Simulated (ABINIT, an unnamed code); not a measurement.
# Excitons of AlP (P6_3mc): kernels and approximations, part 2 of 3

Aim: the absorption spectrum of AlP (P6_3mc) with electron-hole interaction, and what each part of the kernel does.

ABINIT 10.8.3.22 (patched build) and the unnamed code; LDA and many-body steps on it, plane waves. Known limits of the many-body steps: not at the basis limit; coarse k mesh; bindings not settled in the k mesh.

So far. Step 4 (Self-energy, 3×3×2 mesh, 64 bands, screening to 98 eV): The gap on the mesh goes from 2.10 eV to 2.87 eV, a correction of +0.77 eV. Step 5 (Excitons): The lowest state lies at 2.732 eV, 0.291 eV under the direct gap.

### 6. Triplet (no exchange term)

Level of this step: Bethe-Salpeter equation on LDA with a scissors shift, plane waves, norm-conserving pseudopotentials (ABINIT).

run.abi reads:

```
acell 3*1.0 Angstrom
rprim 
  3.863482788917 0.000000000021 0.000000000000
  -1.931741394477 3.345874242275 0.000000000000
  0.000000000000 0.000000000000 6.341443150000
ntypat 2
znucl 13 15
natom 4
typat 1 1 2 2
xred 
  0.333333333333 0.666666666667 0.000069000000
  0.666666666667 0.333333333333 0.500069000000
  0.333333333333 0.666666666667 0.374931000000
  0.666666666667 0.333333333333 0.874931000000
pp_dirpath "pseudos"
pseudos "Al.upf, P.upf"
ecut 18
ngkpt 3 3 2
nshiftk 1
shiftk 0 0 0
kptopt 1
chksymbreak 0
istwfk *1
occopt 1
irdwfk 1
optdriver 99
bs_calctype 1
mbpt_sciss 0.766 eV
bs_loband 4
nband 14
bs_exchange_term 0
bs_coulomb_term 11
bs_coupling 0
bs_algorithm 1
bs_freq_mesh 0 7 0.05 eV
zcut 0.15 eV
ecuteps 3.6
ecutwfn 12
inclvkb 2
irdscr 1
indata_prefix "in"
outdata_prefix "out"
tmpdata_prefix "tmp"
```

The run is started by

```sh
$ abinit run.abi > log
```

Numbers of over 12 decimals in the logs are rounded to 6 here.

Log:

```text
.Version 10.8.3.22 of ABINIT. v10.8.2 released Aug 2026.

 Symmetries : space group P6_3 m c (#186); Bravais hP (primitive hexag.)
[... echo of the input left out ...]
== DATASET  1 ==================================================================
-   mpi_nproc: 1, omp_nthreads: -1 (-1 if OMP is not activated)

--- !DatasetInfo
iteration_state: {dtset: 1, }
dimensions: {natom: 4, nkpt: 6, mband: 14, nsppol: 1, nspinor: 1, nspden: 1, mpw: 1104, }
cutoff_energies: {ecut:  12.0, pawecutdg:  -1.0, }
electrons: {nelect:   1.60000000E+01, charge:   0.00000000E+00, occopt:   1.00000000E+00, tsmear:   1.00000000E-02, }

 Exciton: Calculation of dielectric properties by solving the Bethe-Salpeter equation
 in frequency domain and reciprocal space on a transitions basis set.
 Based on a program developed by L. Reining, V. Olevano, F. Sottile,
 S. Albrecht, and G. Onida. Incorporated in ABINIT by M. Giantomassi.

.Using double precision arithmetic ; gwpc =  8

[... cell and pseudopotentials left out ...]
--------------------------------------------------------------------------------

 ==== K-mesh for the wavefunctions ====
 Number of points in the irreducible wedge :     6
[... list of points left out ...]
 Together with 12 symmetry operations and time-reversal symmetry
 yields    18 points in the full Brillouin Zone.

 ==== Q-mesh for the screening function ====
 Number of points in the irreducible wedge :     6
[... list of points left out ...]
 Together with 12 symmetry operations and time-reversal symmetry
 yields    18 points in the full Brillouin Zone.

 vcoul_init : cutoff-mode = AUXILIARY_FUNCTION
 q-points for optical limit:   1
     1)      0.000010    0.000020    0.000030
 setmesh: FFT mesh size selected  =    15x   15x   30
[...]
q = (  0.000000  0.000000  1.907248) [r.l.u.]
 Number of electrons calculated from density =   15.9997; Expected =   16.0000
 average of density, n =  0.028923
 r_s =    2.0210
 omega_plasma =   16.4049 [eV]

. Writing resonant excitonic Hamiltonian on file out_BSR; file size=   0.00 [Gb].
 Direct diagonalization of the resonant excitonic Hamiltonian, Matrix size= 540
. Using LAPACK sequential version.
 Excitonic eigenvalues in eV up to n=   32
   2.69292   2.69303   2.84000   3.14948   3.16725   3.16758   3.36573   3.36579
   3.37908   3.44695   3.44723   3.61591   3.61620   3.62388   3.82458   3.82463
   3.85314   3.91140   3.93599   3.93638   3.99355   3.99378   3.99509   3.99563
   4.02974   4.12995   4.13189   4.13269   4.13464   4.17900   4.18041   4.26365

 First excitonic eigenvalue=    2.69 [eV]
 Last  excitonic eigenvalue=   12.74 [eV]

 GW  direct gap       3.02  0.00 [eV]
 EXC direct gap       2.69  0.00 [eV]
 EXC binding energy   0.33  0.00 [eV]

 Excitonic eigenvalues up to the GW energy gap [eV]
  1 (  2.69  0.00)
  2 (  2.69  0.00)
  3 (  2.84  0.00)

 Macroscopic dielectric function:
 omega [eV] <KS_RPA_nlf>  <GW_RPA_nlf>  <BSE>
   0.0000  12.6623   0.0000  10.8605   0.0000  13.2857   0.0000
   0.0500  12.6640   0.0105  10.8615   0.0061  13.2877   0.0118
   0.1000  12.6692   0.0210  10.8645   0.0123  13.2935   0.0235
[...]
0.4000  12.7745   0.0856  10.9262   0.0498  13.4116   0.0961
   0.4500  12.8047   0.0969  10.9438   0.0563  13.4455   0.1087

 Writing KS-RPA macroscopic dielectric function without local fields to file: out_RPA_NLF_MDF
 Writing GW-RPA macroscopic dielectric function without local fields to file: out_GW_NLF_MDF
 Writing EXC Macroscopic dielectric function to file: out_EXC_MDF

== END DATASET(S) ==============================================================
================================================================================

 -outvars: echo values of variables after computation  --------
           etotal      0.0000000000E+00
            nband          14
             nkpt           6
          spgroup         186
 [... the other variables as echoed above ...]

 Calculation completed.
```

On 1 MPI rank of Arm Neoverse V1, shared host.

The lowest triplet lies at 2.693 eV; without spin-orbit coupling triplets are dark, so no spectrum is read.

### 7. Beyond Tamm-Dancoff

run.abi, as its differences from that of step 6:

```diff
@@ -30,5 +30,5 @@
 nband 14
-bs_exchange_term 0
+bs_exchange_term 1
 bs_coulomb_term 11
-bs_coupling 0
+bs_coupling 1
 bs_algorithm 1
```

The run is started by

```sh
$ abinit run.abi > log
```

Log:

```text
.Version 10.8.3.22 of ABINIT. v10.8.2 released Aug 2026.

 Symmetries : space group P6_3 m c (#186); Bravais hP (primitive hexag.)
[... echo of the input left out ...]
== DATASET  1 ==================================================================
-   mpi_nproc: 1, omp_nthreads: -1 (-1 if OMP is not activated)

--- !DatasetInfo
iteration_state: {dtset: 1, }
dimensions: {natom: 4, nkpt: 6, mband: 14, nsppol: 1, nspinor: 1, nspden: 1, mpw: 1104, }
cutoff_energies: {ecut:  12.0, pawecutdg:  -1.0, }
electrons: {nelect:   1.60000000E+01, charge:   0.00000000E+00, occopt:   1.00000000E+00, tsmear:   1.00000000E-02, }

 Exciton: Calculation of dielectric properties by solving the Bethe-Salpeter equation
 in frequency domain and reciprocal space on a transitions basis set.
 Based on a program developed by L. Reining, V. Olevano, F. Sottile,
 S. Albrecht, and G. Onida. Incorporated in ABINIT by M. Giantomassi.

.Using double precision arithmetic ; gwpc =  8

[... cell and pseudopotentials left out ...]
--------------------------------------------------------------------------------

 ==== K-mesh for the wavefunctions ====
 Number of points in the irreducible wedge :     6
[... list of points left out ...]
 Together with 12 symmetry operations and time-reversal symmetry
 yields    18 points in the full Brillouin Zone.

 ==== Q-mesh for the screening function ====
 Number of points in the irreducible wedge :     6
[... list of points left out ...]
 Together with 12 symmetry operations and time-reversal symmetry
 yields    18 points in the full Brillouin Zone.

 vcoul_init : cutoff-mode = AUXILIARY_FUNCTION
 q-points for optical limit:   1
     1)      0.000010    0.000020    0.000030
 setmesh: FFT mesh size selected  =    15x   15x   30
[...]
q = (  1.006303  0.000000  0.000000) [r.l.u.]
 q = (  0.000000  1.006303  0.000000) [r.l.u.]
 q = (  0.000000  0.000000  1.907248) [r.l.u.]
 q = (  1.161978 -0.580989  0.000000) [r.l.u.]
 q = (  0.000000  1.006303  0.000000) [r.l.u.]
 q = (  0.000000  0.000000  1.907248) [r.l.u.]
 Number of electrons calculated from density =   15.9997; Expected =   16.0000
 average of density, n =  0.028923
 r_s =    2.0210
 omega_plasma =   16.4049 [eV]

. Writing resonant excitonic Hamiltonian on file out_BSR; file size=   0.00 [Gb].
. Writing coupling excitonic Hamiltonian on file out_BSC; file size=   0.00 [Gb].
. Direct diagonalization of the full excitonic Hamiltonian, Matrix size= 1080
. Using LAPACK sequential version to solve FHv = ev with H positive definite.
 First excitonic eigenvalue:    2.73 [eV].
 Last  excitonic eigenvalue:   12.83 [eV].

 GW  direct gap       3.02  0.00 [eV]
 EXC direct gap       2.73  0.00 [eV]
 EXC binding energy   0.29  0.00 [eV]

 Excitonic eigenvalues up to the GW energy gap [eV]
541 (  2.73  0.00)
542 (  2.73  0.00)
543 (  2.92  0.00)

 Macroscopic dielectric function:
 omega [eV] <KS_RPA_nlf>  <GW_RPA_nlf>  <BSE>
   0.0000  12.6623   0.0000  10.8605   0.0000  11.7321   0.0000
   0.0500  12.6640   0.0105  10.8615   0.0061  11.7337   0.0093
   0.1000  12.6692   0.0210  10.8645   0.0123  11.7383   0.0186
[...]
0.4000  12.7745   0.0856  10.9262   0.0498  11.8314   0.0757
   0.4500  12.8047   0.0969  10.9438   0.0563  11.8581   0.0856

 Writing KS-RPA macroscopic dielectric function without local fields to file: out_RPA_NLF_MDF
 Writing GW-RPA macroscopic dielectric function without local fields to file: out_GW_NLF_MDF
 Writing EXC Macroscopic dielectric function to file: out_EXC_MDF

== END DATASET(S) ==============================================================
================================================================================

 -outvars: echo values of variables after computation  --------
           etotal      0.0000000000E+00
            nband          14
             nkpt           6
          spgroup         186
 [... the other variables as echoed above ...]

 Calculation completed.
```

This step gave:

```
direct gap of the transition levels              : 3.023 eV
transitions in the window                        : 540
lowest state                                     : 2.73 eV
binding of the lowest state below the direct gap : 0.2926 eV
Coulomb term of one mesh cell                    : 0.3036 eV
```

The binding is 0.96 times the screened Coulomb term of one mesh cell (0.30 eV), so it is not shown settled.

The lowest state lies at 2.730 eV, 0.293 eV under the direct gap.

The ε₂ has structure finer than the step of the table below, so its rows give means over 0.25 eV, whole bins alone (the curve runs from 0 to 6.95 eV). Peaks (eV: height): BSE 3.550: 42.9, 4.300: 39.5, 4.650: 30.5; no electron-hole interaction 4.900: 47.4; Kohn-Sham, no shift 4.150: 47.3.

Mean over the three Cartesian directions of q; broadening 0.15 eV; transition window only. Limits: finite bands, cutoff and mesh; coarse k mesh; exciton not shown settled in the k mesh. Table of ε₂ by photon energy; means over each step:

```
photon energy (eV)     BSE  no electron-hole interaction  Kohn-Sham, no shift
              0.25  0.0469                        0.0309               0.0529
              0.50  0.0960                        0.0629                0.109
              0.75   0.150                        0.0972                0.170
              1.00   0.212                         0.135                0.242
              1.25   0.287                         0.179                0.330
              1.50   0.382                         0.230                0.443
              1.75   0.508                         0.293                0.599
              2.00   0.685                         0.373                0.830
              2.25   0.952                         0.478                 1.21
              2.50    1.39                         0.626                 1.96
              2.75    2.23                         0.846                 4.08
              3.00    4.22                          1.21                 11.9
              3.25    11.6                          1.92                 15.7
              3.50    35.5                          3.87                 17.0
              3.75    28.1                          11.3                 28.1
              4.00    27.5                          16.0                 46.0
              4.25    36.4                          16.5                 43.3
              4.50    26.6                          27.0                 24.8
              4.75    24.7                          45.6                 16.4
              5.00    12.3                          44.0                 13.2
              5.25    9.72                          25.9                 16.3
              5.50    8.00                          16.8                 14.8
              5.75    8.27                          13.1                 11.9
              6.00    9.07                          16.2                 11.0
              6.25    8.61                          15.2                 4.89
              6.50    8.26                          11.8                 3.60
              6.75    4.51                          11.4                 2.80
```

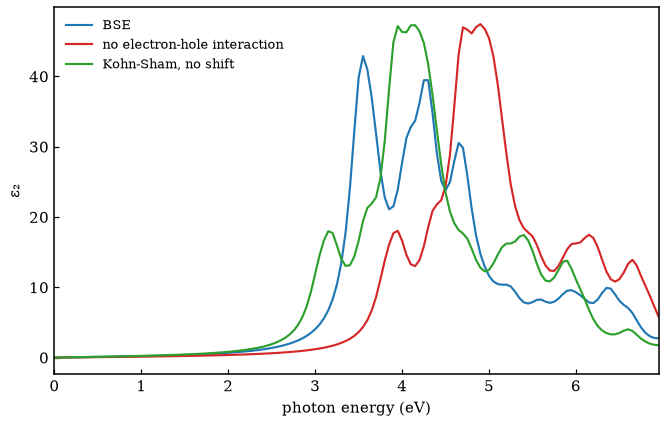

ε₂ against photon energy.

### 8. RPA with local fields (no direct term)

run.abi, as its differences from that of step 7:

```diff
@@ -28,9 +28,9 @@
 mbpt_sciss 0.766 eV
-bs_loband 4
-nband 14
+bs_loband 3
+nband 16
 bs_exchange_term 1
-bs_coulomb_term 11
-bs_coupling 1
-bs_algorithm 1
-bs_freq_mesh 0 7 0.05 eV
+bs_coulomb_term 0
+bs_coupling 0
+bs_algorithm 2
+bs_freq_mesh 0 9 0.05 eV
 zcut 0.15 eV
@@ -40,2 +40,4 @@
 irdscr 1
+bs_haydock_niter 300
+bs_haydock_tol -0.02 0
 indata_prefix "in"
```

The run is started by

```sh
$ abinit run.abi > log
```

Log:

```text
.Version 10.8.3.22 of ABINIT. v10.8.2 released Aug 2026.

 Symmetries : space group P6_3 m c (#186); Bravais hP (primitive hexag.)
[... echo of the input left out ...]
== DATASET  1 ==================================================================
-   mpi_nproc: 1, omp_nthreads: -1 (-1 if OMP is not activated)

--- !DatasetInfo
iteration_state: {dtset: 1, }
dimensions: {natom: 4, nkpt: 6, mband: 16, nsppol: 1, nspinor: 1, nspden: 1, mpw: 1104, }
cutoff_energies: {ecut:  12.0, pawecutdg:  -1.0, }
[...]
0.0500  12.9427   0.0105  11.1150   0.0062  10.3908   0.0053
   0.1000  12.9479   0.0211  11.1181   0.0124  10.3934   0.0106
[...]
0.4000  13.0539   0.0862  11.1803   0.0503  10.4466   0.0430
   0.4500  13.0844   0.0976  11.1980   0.0568  10.4618   0.0486

== END DATASET(S) ==============================================================
================================================================================

 -outvars: echo values of variables after computation  --------
           etotal      0.0000000000E+00
            nband          16
             nkpt           6
          spgroup         186
 [... the other variables as echoed above ...]

 Calculation completed.
```

Numbers from this step:

```yaml
direct_gap_of_the_transition_levels: 3.023 eV
transitions_in_the_window: 864
```

The ε₂ has structure finer than the step of the table below, so its rows give means over 1 eV, whole bins alone (the curve runs from 0 to 9 eV). Peaks (eV: height): BSE 4.0: 16.5, 5.0: 42.8, 6.2: 14.9; no electron-hole interaction 4.9: 47.5; Kohn-Sham, no shift 4.2: 47.3.

Mean over the three Cartesian directions of q; broadening 0.15 eV; transition window only. Limits: finite bands, cutoff and mesh; coarse k mesh. ε₂ against photon energy; means over each step:

```
photon energy (eV)    BSE  no electron-hole interaction  Kohn-Sham, no shift
                 1  0.119                         0.140                0.254
                 2  0.329                         0.391                0.933
                 3   1.18                          1.46                 10.0
                 4   11.5                          14.3                 35.5
                 5   30.4                          35.1                 16.3
                 6   12.5                          14.8                 9.51
                 7   10.2                          7.38                 2.78
                 8   3.52                          2.25                 2.09
```

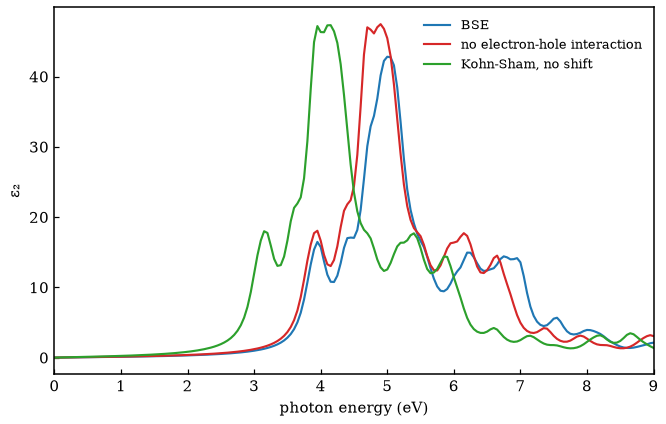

ε₂, plotted against photon energy.

### 9. Dielectric constant by perturbation theory

This step: unnamed code; DFT, LDA, linear response to an electric field, plane waves, PAW.

ε∞ sets how strongly the crystal screens. Perturbation theory gives it with local fields and without a sum over empty bands.

input.yaml reads:

```yaml
crystal:
  lattice:
    - [3.8634827889, 0.0, 0.0]
    - [-1.9317413945, 3.3458742423, 0.0]
    - [0.0, 0.0, 6.34144315]
  atoms:
    - { symbol: Al, position: [0.3333333333, 0.6666666667, 6.9e-05] }
    - { symbol: Al, position: [0.6666666667, 0.3333333333, 0.500069] }
    - { symbol: P, position: [0.3333333333, 0.6666666667, 0.374931] }
    - { symbol: P, position: [0.6666666667, 0.3333333333, 0.874931] }
kpoints:
  mp_grid: { grid: [6, 6, 4] }
hamiltonian:
  xc: lda
scf:
  occupations: { method: fixed }
dielectric: {}
```

The run is started by

```sh
$ dft run input.yaml --threads 1 --pin off --max-ram 1382MiB --backend cpu --events-out ev --progress --plain --runs-dir out
```

Log:

```text
Engine: dft, aarch64-unknown-linux-gnu
Pseudopotentials: kind: paw
Pseudopotential: Al, paw, valence charge 3, recommended cutoff 420 eV (normal), Al.paw
Pseudopotential: P, paw, valence charge 5, recommended cutoff 420 eV (normal), P.paw
Functional definition: SPW92
  exchange = slater_x
  correlation = pw_c
Crystal: 4 atoms, lattice volume = 81.974 Å³
[...]
-0.00000    2.17386   -0.00000
[...]
site 2:
[...]
0.00000   -0.00000   -2.34215
    site 3:
        -2.17386    0.00000    0.00000
         0.00000   -2.17386    0.00000
        -0.00000    0.00000   -2.34215
  Z* charge neutrality: 5.097e-3 e pre-enforcement
  solved inside a basis spanned on kpoints, on 10×10×6 k-points, its susceptibility summed on 14×14×8: ε∞ is read to err by 3.3e-2, Z* by 1.5e-2 e (field_mesh: kpoints solves on kpoints); Z* is corrected for what the basis lacks
[key lines of the parts left out:]
SCF converged after 7 iterations
Free energy (F): -2480.050846 eV
Fermi energy:    4.899968 eV
```

Wall time 64 s (1 thread); peak memory 0.56 GiB.

The field response gives a mean ε∞ of 8.44, which the model screening below takes as its input.

[end of part 2 of 3]

[Paths, hosts, dates, memory and timing lines, banners, echoed tables and standing remarks are left out of the program output.]

[Logs are printed without paths, hosts, clocks, repeated set-up lines and the standing remarks that a program may print on its own settings, such as how far it seeks lower states.]

[Runs of the session that timed out or met a known fault of the program may be left out.]

[Hosts, paths, dates, database ids (printed as entryN), source tags and the programs' standing remarks are cut or masked in the printed files.]

[G0W0 gaps are taken among the corrected bands and points alone; a level outside them can change the order at an edge.]

[Where the unnamed code stands beside ABINIT at settings called matched, ABINIT's density can come from a denser mesh and the files from another edition; pairs whose starting gaps differed by over 0.03 eV were left out, so agreement reads better than it is.]
